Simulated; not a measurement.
**SF6 (Im-3m): phonon inputs changed**

Wanted: the effect of changed and faulty phonon settings on SF6 (Im-3m).

Calculated with an electronic-structure code; DFT PBEsol, scalar-relativistic, plane waves, PAW.

## 1. Set-up

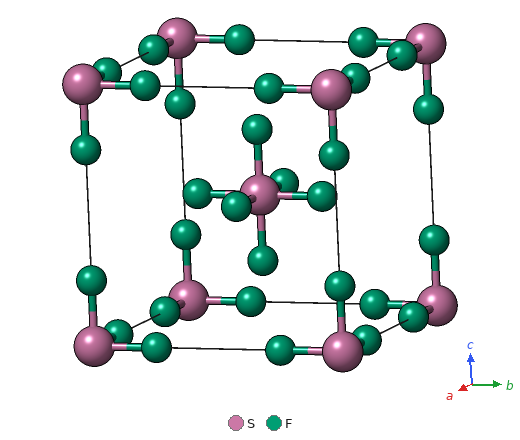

Start, viewed slightly off an axis; sulfur pink, fluorine teal. This picture shows the conventional cell, with its axes. Some periodic images of atoms are drawn too.

Coordinates:

```cif
data_structure
_symmetry_space_group_name_H-M 'P 1'
_symmetry_Int_Tables_number 1
_cell_length_a 5.4741
_cell_length_b 5.4741
_cell_length_c 5.4741
_cell_angle_alpha 109.471
_cell_angle_beta 109.471
_cell_angle_gamma 109.471
_cell_volume 126.27
loop_
_atom_site_label
_atom_site_type_symbol
_atom_site_fract_x
_atom_site_fract_y
_atom_site_fract_z
_atom_site_occupancy
S1 S 0.00000 0.00000 0.00000 1
F2 F 0.74972 0.74972 0.00000 1
F3 F 0.25028 0.25028 0.00000 1
F4 F 0.00000 0.25028 0.25028 1
F5 F 0.00000 0.74972 0.74972 1
F6 F 0.74972 0.00000 0.74972 1
F7 F 0.25028 0.00000 0.25028 1
```

## 2. Modes at Γ

The cell comes from relaxations at this level that are not shown. The zone centre is the only wavevector solved here; it holds the modes that light can see, as far as symmetry allows. The response to a homogeneous field gives the Born charges and the dielectric tensor, and its change with displacement the Raman tensors.

input.yaml

```yaml
crystal:
  lattice:
    - [-3.1604623201, 3.1604623201, 3.1604623201]
    - [3.1604623201, -3.1604623201, 3.1604623201]
    - [3.1604623201, 3.1604623201, -3.1604623201]
  atoms:
    - { symbol: S, position: [0.0, 0.0, 0.0] }
    - { symbol: F, position: [0.7497239877, 0.7497239877, 0.0] }
    - { symbol: F, position: [0.2502760123, 0.2502760123, 0.0] }
    - { symbol: F, position: [0.0, 0.2502760123, 0.2502760123] }
    - { symbol: F, position: [0.0, 0.7497239877, 0.7497239877] }
    - { symbol: F, position: [0.7497239877, 0.0, 0.7497239877] }
    - { symbol: F, position: [0.2502760123, 0.0, 0.2502760123] }
kpoints:
  mp_grid: { grid: [4, 4, 4] }
hamiltonian:
  xc: pbesol
scf:
  occupations: { method: fixed }
output:
  eigenvalues: true
phonons:
  method: dfpt
  dielectric: true
  rigid_motions: translations
  raman: true
```

On the command line:

```
$ dft run input.yaml --threads 4 --pin off --max-ram 7168MiB --backend cpu --events-out ev --progress --plain --runs-dir out
```

Numbers of over 12 decimals in the logs are rounded to 6 here.

The log of the run:

```text
Engine: dft, x86_64-unknown-linux-gnu
Pseudopotentials: kind: paw
Pseudopotential: S, paw, valence charge 6, recommended cutoff 420 eV (normal), S.paw
Pseudopotential: F, paw, valence charge 7, recommended cutoff 420 eV (normal), F.paw
Functional definition: PBEsol
  exchange = pbesol_x
  correlation = pbesol_c
Crystal: 7 atoms, lattice volume = 126.273 Å³
Basis set: ecut = 420 eV, 2491 PW (Γ), exchange–correlation on 80×80×80 points (8 copies of the dense FFT grid, shifted against one another)
Bands: 31, of which v1, the nominal top of the filled ones, is band 24 counted from 1 (23 counted from 0)
Symmetry: 48 space group operations
k-points: 24 of 64 (irreducible under 2 space group operations, time reversal used)
Non-local potential: S, projectors of the file, l = 0: 2, l = 1: 2, l = 2: 2
Non-local potential: F, projectors of the file, l = 0: 2, l = 1: 2, l = 2: 1
PAW form: soft (Blöchl's): semilocal exchange-correlation on the pseudo side does not see the compensation charge
PAW frozen core: S, regenerated for the run's functional, and the local potential with it (the file was generated under x = pbe(κ = 0.804, μ = 0.219515), c = pbe(β = 0.066725))
PAW frozen core: F, regenerated for the run's functional, and the local potential with it (the file was generated under x = pbe(κ = 0.804, μ = 0.219515), c = pbe(β = 0.066725))
PAW one-centre angular grid: S, 110 points (default); XC on 64 Gauss nodes
PAW one-centre angular grid: F, 110 points (default); XC on 64 Gauss nodes
Initial density: superposition of atomic densities (neutral atoms: chi_scale 0, normalization atom), corrected by the library's trained network
Initial wavefunctions: pseudopotential atomic-orbital guess
Functional: x = pbesol(κ = 0.804, μ = 0.123457), c = pbesol(β = 0.046)
SCF iter   1: F=—  HF=-5683.877121 eV  |F-HF|=—  |Δ(HF+E_count)|=         —  Δρ=1.10e-2  dr2=6.56e-2  ethr=1.77e-3  ⟨swp⟩=4.3  Hψ=3308  notcnv=0  defer=117
preconditioner: auto → Resta (q_TF=auto, 2.322 Å⁻¹)  ε∞=2.4  [insulator: Δε(μ)=6.423 eV  Ē_g=19.019 eV  n_scr=18 (ndim 8)  ℏωp=22.9 eV  f_vac=0.460  ε∞_Penn≈2.4]
SCF iter   2: F=—  HF=-5683.863133 eV  |F-HF|=—  |Δ(HF+E_count)|=   1.40e-2  Δρ=2.88e-3  dr2=4.61e-3  ethr=1.37e-4  ⟨swp⟩=2.2  Hψ=1369  notcnv=0  defer=116
SCF iter   3: F=—  HF=-5683.864574 eV  |F-HF|=—  |Δ(HF+E_count)|=   1.44e-3  Δρ=1.44e-3  dr2=8.23e-4  ethr=9.60e-6  ⟨swp⟩=2.2  Hψ=1115  notcnv=0  defer=118
SCF iter   4: F=—  HF=-5683.864900 eV  |F-HF|=—  |Δ(HF+E_count)|=   3.27e-4  Δρ=1.87e-4  dr2=2.89e-5  ethr=1.71e-6  ⟨swp⟩=2.8  Hψ=1309  notcnv=0  defer=116
SCF iter   5: F=—  HF=-5683.864916 eV  |F-HF|=—  |Δ(HF+E_count)|=   1.58e-5  Δρ=3.91e-5  dr2=1.81e-6  ethr=6.03e-8  ⟨swp⟩=2.2  Hψ=1179  notcnv=0  defer=108
SCF iter   6: F=—  HF=-5683.864916 eV  |F-HF|=—  |Δ(HF+E_count)|=   6.76e-8  Δρ=4.57e-6  dr2=2.05e-8  ethr=3.76e-9  ⟨swp⟩=2.8  Hψ=1356  notcnv=0  defer=90
SCF iter   7: F=—  HF=-5683.864916 eV  |F-HF|=—  |Δ(HF+E_count)|=   3.42e-8  Δρ=9.68e-7  dr2=8.78e-10  ethr=4.27e-11  ⟨swp⟩=2.2  Hψ=1158  notcnv=0  defer=90
SCF iter   8: F=-5683.864916 eV  HF=-5683.864916 eV  |F-HF|=4.73e-11  |Δ(HF+E_count)|=   1.64e-9  Δρ=9.35e-8  dr2=1.14e-11  ethr=1.00e-12  ⟨swp⟩=12.5  Hψ=4990  notcnv=0
SCF 1 converged in 8 iterations: F = -5683.864916 eV  dr2 = 1.14e-11
  greatest PAW one-centre occupation: 0.936 electrons in one spin orbital (limit 2), on the F atom at site 2 (counted from 0), in its partial waves of l = 0
DFPT response loops at Γ: preconditioner auto → none (the input reference at scf.mixing.eps_inf says where Resta's filter doesn't serve); β = 0.50; Broyden in place of MSR1
── the response to a field inside a basis, on 4×4×4 k-points: an SCF that follows is theirs, and a resumed run solves both again ──
Bands: 25, of which v1, the nominal top of the filled ones, is band 24 counted from 1 (23 counted from 0)
k-points: 6 of 64
Initial density: handed on by an earlier stage of this run
Initial wavefunctions: pseudopotential atomic-orbital guess (no wavefunctions were taken with the density)
Eigensolver: Dense (6 Hₖ)
SCF iter   1: F=—  HF=-5683.838061 eV  |F-HF|=—  |Δ(HF+E_count)|=         —  Δρ=4.61e-4  dr2=5.77e-5  ethr=1.00e-1
preconditioner: auto → Resta (q_TF=auto, 2.322 Å⁻¹)  ε∞=3.4  [insulator: Δε(μ)=6.606 eV  Ē_g=14.738 eV  n_scr=18 (ndim 8)  ℏωp=22.9 eV  f_vac=0.460  ε∞_Penn≈3.4]
SCF iter   2: F=—  HF=-5683.838044 eV  |F-HF|=—  |Δ(HF+E_count)|=   1.67e-5  Δρ=1.60e-4  dr2=1.11e-5  ethr=1.20e-7
SCF iter   3: F=—  HF=-5683.838044 eV  |F-HF|=—  |Δ(HF+E_count)|=   1.73e-7  Δρ=6.32e-5  dr2=1.51e-6  ethr=2.32e-8
SCF iter   4: F=—  HF=-5683.838044 eV  |F-HF|=—  |Δ(HF+E_count)|=   1.85e-8  Δρ=8.38e-6  dr2=1.28e-7  ethr=3.15e-9
SCF iter   5: F=—  HF=-5683.838044 eV  |F-HF|=—  |Δ(HF+E_count)|=   2.58e-8  Δρ=2.26e-6  dr2=7.06e-9  ethr=2.66e-10
SCF iter   6: F=-5683.838044 eV  HF=-5683.838044 eV  |F-HF|=2.33e-10  |Δ(HF+E_count)|=   1.69e-9  Δρ=3.03e-7  dr2=9.10e-11  ethr=1.47e-11
SCF 1 converged in 6 iterations: F = -5683.838044 eV  dr2 = 9.10e-11
  greatest PAW one-centre occupation: 0.936 electrons in one spin orbital (limit 2), on the F atom at site 5 (counted from 0), in its partial waves of l = 0
DFPT response loops at Γ: mixed as the last ones told, above
DFPT response loops at Γ: mixed as the last ones told, above
DFPT response loops at Γ: mixed as the last ones told, above
SCF converged after 8 iterations
Free energy (F): -5683.864916 eV
Harris-Foulkes:  -5683.864916 eV  (|F-HF|=4.73e-11)
Internal energy: -5683.864916 eV  (E = F + TS)
E sigma→0 (E₀):  -5683.864916 eV
Fermi energy:    -3.906925 eV
--- Per-component energies (eV) ---
  E_band       = -560.582289
  E_kinetic    = 1354.377981
  E_local      = -5821.156244  (includes V_loc(G=0)·N_el)
  E_nonlocal   = 466.997691
  E_hartree    = 2266.551673
  E_xc         = -565.898721
  E_vxc        = -693.542274  (∫ρ·V_xc dr)
  E_paw        = -1746.123095  (= ΣΔE_a)
  E_vpaw       = -400.375215  (= ΣTr[D̂ρ^β])
  E_aug_tail   = 0.012359  (compensation charges beyond the density's cutoff)
  E_ewald      = -1638.943165
  E_core_change = 0.316605  (= ΣΔE_core)
  E_smearing   = -0.000000  (= −TS)
  E_closure    = -0.000000  (closes the sum)
  Σ components = -5683.864916   (vs F -5683.864916, Δ=0.00e0)
--- Band table (eV; the first three rows and the last of 24) ---
  k-point 0: bands = [... 20 lower, -5.0924, -3.9069, -3.9069, -3.9069, 2.5328, 6.1452, 8.0403, 8.0403, ... 3 higher]
  k-point 1: bands = [... 20 lower, -5.0470, -3.9342, -3.9238, -3.9231, 2.8380, 6.3828, 7.7392, 7.9006, ... 3 higher]
  k-point 2: bands = [... 20 lower, -4.9843, -3.9638, -3.9428, -3.9393, 3.1631, 6.7774, 7.4514, 7.7072, ... 3 higher]
  k-point 23: bands = [... 20 lower, -4.9665, -3.9305, -3.9305, -3.9305, 3.0094, 7.9911, 7.9911, 7.9911, ... 3 higher]
--- Phonons (Γ-DFPT): 3 representative perturbations + reference, on 24 of 64 k-points (Σ response iterations 12) ---
  k mesh reduced under 2 symmetry operations, with k and −k counted as one. Each operation leaves every solved perturbation unchanged. A smaller set is not considered because the run solves the response to a homogeneous field
  ASR residual: 7.807e-5 → 0.000e0 eV/Å²; symmetrization residual: 6.615e-6 eV/Å²
  ASR residual per site (eV/Å²): 1.55e-5 7.81e-5 7.81e-5 7.81e-5 7.81e-5 7.81e-5 7.81e-5
  Γ frequencies (cm⁻¹): -11.30 -11.30 -11.30 0.00 0.00 0.00 322.09 322.09 322.09 488.74 488.74 488.74 570.75 570.75 570.75 600.08 600.08 725.87 863.36 863.36 863.36
  ε∞ (high-frequency dielectric tensor):
        1.577929     0.000000     0.000000
       -0.000000     1.577929    -0.000000
       -0.000000    -0.000000     1.577929
  softest optical mode at Γ: -11.30 cm⁻¹; the repairs (sum rule, projections) moved no ω² at Γ by more than (1.76 cm⁻¹)²
  Born effective charges Z* (e; rows j = field, columns β = displacement):
    site 0:
         3.73797   -0.00000   -0.00000
         0.00000    3.73797   -0.00000
         0.00000   -0.00000    3.73797
    site 1:
        -0.41679    0.00000    0.00000
         0.00000   -0.41679   -0.00000
        -0.00000    0.00000   -1.03541
    site 2:
        -0.41679    0.00000    0.00000
         0.00000   -0.41679    0.00000
         0.00000   -0.00000   -1.03541
    site 3:
        -1.03541    0.00000   -0.00000
        -0.00000   -0.41679    0.00000
        -0.00000    0.00000   -0.41679
    site 4:
        -1.03541    0.00000    0.00000
        -0.00000   -0.41679    0.00000
         0.00000    0.00000   -0.41679
    site 5:
        -0.41679   -0.00000   -0.00000
        -0.00000   -1.03541   -0.00000
        -0.00000   -0.00000   -0.41679
    site 6:
        -0.41679    0.00000   -0.00000
         0.00000   -1.03541   -0.00000
         0.00000   -0.00000   -0.41679
  Z* charge neutrality: 2.387e-5 e pre-enforcement
  k-mesh period / interband length: 21.9 Å / 0.76 Å = 29.00 at k = (0.0000, 0.0000, 0.0000), direct gap 6.440 eV — 14 or more, which is no proof of convergence
  Raman tensors (in the event stream and the table raman_tensors.tsv): an entry may err by 6.8e-3 Å², one of the second-order susceptibility by 9.6e-21 pm/V (basis, points and sum rule); their sum over the sites missed zero by 1.333e-15 Å² ahead of its enforcement
  optical modes at Γ without the LO–TO term, one row a degenerate level:
      ω (cm⁻¹)  modes    IR ((D/Å)²/amu)  static Raman (Å⁴/amu)  depolarisation
        -11.30      3             0.0000                 0.0000               —
        322.09      3             0.0000                 0.0000               —
        488.74      3             0.0000                 6.4893           0.750
        570.75      3             2.4884                 0.0000               —
        600.08      2             0.0000                11.4382           0.750
        725.87      1             0.0000                46.2103           0.000
        863.36      3            38.0185                 0.0000               —
  optical modes at Γ + LO–TO along q̂ = [1.0000, 0.0000, 0.0000]:
      ω (cm⁻¹)  modes    IR ((D/Å)²/amu)  static Raman (Å⁴/amu)  depolarisation
        -11.30      3             0.0000                 0.0000               —
        322.09      3             0.0000                 0.0000               —
        488.74      3             0.0000                 6.4893           0.750
        570.75      2             1.6590                 0.0000               —
        576.58      1             0.4681                 0.0000               —
        600.08      2             0.0000                11.4382           0.750
        725.87      1             0.0000                46.2103           0.000
        863.36      2            25.3457                 0.0000               —
        939.81      1            13.0342                 0.0000               —
  optical modes at Γ + LO–TO along q̂ = [0.0000, 1.0000, 0.0000]:
      ω (cm⁻¹)  modes    IR ((D/Å)²/amu)  static Raman (Å⁴/amu)  depolarisation
        -11.30      3             0.0000                 0.0000               —
        322.09      3             0.0000                 0.0000               —
        488.74      3             0.0000                 6.4893           0.750
        570.75      2             1.6590                 0.0000               —
        576.58      1             0.4681                 0.0000               —
        600.08      2             0.0000                11.4382           0.750
        725.87      1             0.0000                46.2103           0.000
        863.36      2            25.3457                 0.0000               —
        939.81      1            13.0342                 0.0000               —
  optical modes at Γ + LO–TO along q̂ = [0.0000, 0.0000, 1.0000]:
      ω (cm⁻¹)  modes    IR ((D/Å)²/amu)  static Raman (Å⁴/amu)  depolarisation
        -11.30      3             0.0000                 0.0000               —
        322.09      3             0.0000                 0.0000               —
        488.74      3             0.0000                 6.4893           0.750
        570.75      2             1.6590                 0.0000               —
        576.58      1             0.4681                 0.0000               —
        600.08      2             0.0000                11.4382           0.750
        725.87      1             0.0000                46.2103           0.000
        863.36      2            25.3457                 0.0000               —
        939.81      1            13.0342                 0.0000               —
```

The job ended after 57 s (4 threads of Intel Xeon Platinum 8488C (Sapphire Rapids), shared host; peak memory 1.5 GiB).

Reading the cycles: dr2 is the Hartree energy of the density residual (eV), the measure of convergence; HF is the Harris–Foulkes estimate of the energy, which meets the free energy F at convergence.

A gap read on the k-mesh alone can miss the band edges.

Numbers from this step:

- gap on the k-mesh: 6.440 eV
- volume per atom: 18.04 Å³
- sum-rule residual before enforcement: 7.81e-5 eV/Å²
- miss of the charge sum rule: 2.39e-5 e
- point group: m-3m
- highest optical mode at the zone centre (no LO-TO term): 863.4 cm⁻¹
- lowest optical zone-centre mode: -11.3 cm⁻¹
- mean high-frequency dielectric constant: 1.578
- largest Born charge (third of the trace): 3.738 e
- top of the zone-centre spectrum with the field: 939.8 cm⁻¹

Without the LO-TO term. Patterns of degenerate modes are one choice out of their space. The modes at Γ (shares of kinetic energy by element, %) (negative means imaginary):

| mode | frequency (cm⁻¹) | symmetry | S % | F % |
| --- | --- | --- | --- | --- |
| 1 | -11.3 | T1g | 0 | 100 |
| 2 | -11.3 | T1g | 0 | 100 |
| 3 | -11.3 | T1g | 0 | 100 |
| 4 | 0.0 | acoustic | 22 | 78 |
| 5 | 0.0 | acoustic | 22 | 78 |
| 6 | 0.0 | acoustic | 22 | 78 |
| 7 | 322.1 | T2u | 0 | 100 |
| 8 | 322.1 | T2u | 0 | 100 |
| 9 | 322.1 | T2u | 0 | 100 |
| 10 | 488.7 | T2g | 0 | 100 |
| 11 | 488.7 | T2g | 0 | 100 |
| 12 | 488.7 | T2g | 0 | 100 |
| 13 | 570.8 | T1u | 16 | 84 |
| 14 | 570.8 | T1u | 16 | 84 |
| 15 | 570.8 | T1u | 16 | 84 |
| 16 | 600.1 | Eg | 0 | 100 |
| 17 | 600.1 | Eg | 0 | 100 |
| 18 | 725.9 | A1g | 0 | 100 |
| 19 | 863.4 | T1u | 62 | 38 |
| 20 | 863.4 | T1u | 62 | 38 |
| 21 | 863.4 | T1u | 62 | 38 |

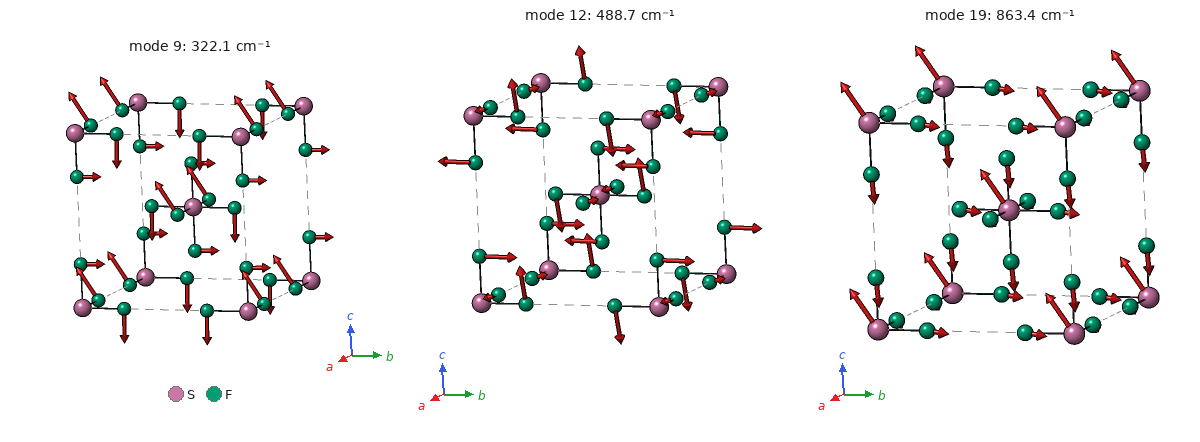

Displacement patterns of modes 9, 12 and 19 at Γ; arrows are exaggerated. Some periodic images of atoms are drawn too.

Before it was imposed, the acoustic sum rule was missed by 7.8e-5 eV/Å² and the charge sum rule by 2.4e-5 e. Small misses are needed for a sound result but don't prove that mesh and cutoff are converged. The lowest optical mode is imaginary, 11.3i cm⁻¹, so the energy falls along it.

[end of part 1 of 3]

[Logs are printed without paths, hosts, clocks, repeated set-up lines and the standing remarks that a program may print on its own settings, such as how far it seeks lower states.]

[Hosts, paths, dates, database ids (printed as entryN), source tags and the programs' standing remarks are cut or masked in the printed files.]
